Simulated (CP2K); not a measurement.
Consider Ru (slab).

Input file:

```
&GLOBAL
  PROJECT ru_workfunction
  RUN_TYPE ENERGY_FORCE
  PRINT_LEVEL LOW
&END GLOBAL
&FORCE_EVAL
  METHOD QS
  &DFT
    BASIS_SET_FILE_NAME BASIS_MOLOPT_UZH
    POTENTIAL_FILE_NAME POTENTIAL_UZH
    &MGRID
      CUTOFF 450
      REL_CUTOFF 60
      NGRIDS 5
    &END MGRID
    &QS
      METHOD GPW
      EPS_DEFAULT 1.0E-10
    &END QS
    &KPOINTS
      SCHEME MONKHORST-PACK 11 11 1
      GAMMA_CENTERED T
      SYMMETRY T
      SYMMETRY_BACKEND SPGLIB
    &END KPOINTS
    &SCF
      SCF_GUESS ATOMIC
      EPS_SCF 1.0E-6
      MAX_SCF 100
      ADDED_MOS 41
      CHOLESKY OFF
      EPS_EIGVAL 1.0E-7
      &DIAGONALIZATION ON
        ALGORITHM STANDARD
      &END DIAGONALIZATION
      &MIXING ON
        METHOD BROYDEN_MIXING
        ALPHA 0.2
        BETA 1.5
        NBUFFER 8
      &END MIXING
      &SMEAR ON
        METHOD FERMI_DIRAC
        ELECTRONIC_TEMPERATURE [K] 580.226
      &END SMEAR
    &END SCF
    &XC
      &XC_FUNCTIONAL PBE
      &END XC_FUNCTIONAL
    &END XC
    &PRINT
      &KPOINTS ON
      &END KPOINTS
      &MULLIKEN ON
      &END MULLIKEN
      &MO ON
        ENERGIES T
        OCCUPATION_NUMBERS T
        &EACH
          QS_SCF 0
        &END EACH
        ADD_LAST NUMERIC
      &END MO
      &LOWDIN ON
      &END LOWDIN
      &HIRSHFELD ON
        SHAPE_FUNCTION DENSITY
      &END HIRSHFELD
      &E_DENSITY_CUBE ON
        STRIDE 1
      &END E_DENSITY_CUBE
      &V_HARTREE_CUBE ON
        STRIDE 1
      &END V_HARTREE_CUBE
      &ELF_CUBE ON
        STRIDE 1
      &END ELF_CUBE
    &END PRINT
  &END DFT
  &SUBSYS
    &CELL
      A 2.7057993342 0.0000000000 0.0000000000
      B -1.3528996671 2.3432909610 0.0000000000
      C 0.0000000000 0.0000000000 27.8457000000
      PERIODIC XYZ
    &END CELL
    &COORD
      Ru  1.3528996671 0.7810969872 7.5000000000
      Ru  -0.0000000000 1.5621939738 9.6409500000
      Ru  1.3528996671 0.7810969872 11.7819000000
      Ru  -0.0000000000 1.5621939738 13.9228500000
      Ru  1.3528996671 0.7810969872 16.0638000000
      Ru  -0.0000000000 1.5621939738 18.2047500000
      Ru  1.3528996671 0.7810969872 20.3457000000
    &END COORD
    &KIND Ru
      BASIS_SET TZVP-MOLOPT-PBE-GTH-q16
      POTENTIAL GTH-PBE-q16
    &END KIND
    &PRINT
      &ATOMIC_COORDINATES ON
      &END ATOMIC_COORDINATES
      &CELL ON
      &END CELL
      &SYMMETRY ON
      &END SYMMETRY
    &END PRINT
  &END SUBSYS
  &PRINT
    &FORCES ON
    &END FORCES
  &END PRINT
&END FORCE_EVAL
```

Command:

```sh
OMP_NUM_THREADS=1 mpirun -n 2 cp2k.psmp -i ru_workfunction.inp -o ru_workfunction.out
```

Not relaxed (largest force 0.7 eV/Å).

Theory: CP2K, Kohn-Sham DFT of a periodic cell, PBE, GTH-PBE with UZH-TZVP basis.

What can the converged valence pseudo-density and electron localisation function tell about the bonding?

Answer. Ru–Ru (2.71 Å): the density is about 0.38 e/Å³ at the midpoint; the ELF is about 0.30 at the midpoint; no localised pair shows between them.

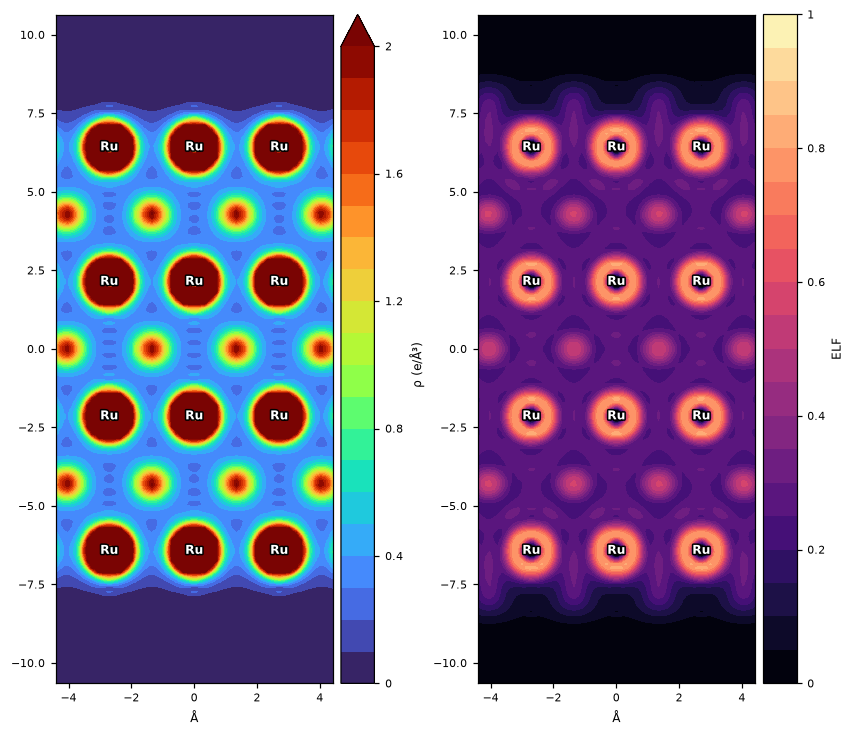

Computed valence pseudo-density and electron localisation function on the (11̄0) plane of the calculation cell, a cut from vacuum to vacuum, in this order. Atoms just off the plane (Ru, 0.8 Å away) can leave unmarked features too.

The density is the valence pseudo-density of a pseudopotential calculation; it isn't the true density close to the nuclei.

Run time: the CP2K run behind this took 3.7 min (wall time) on 2 MPI ranks of Arm Neoverse V2. The host was shared, so the time is rough.
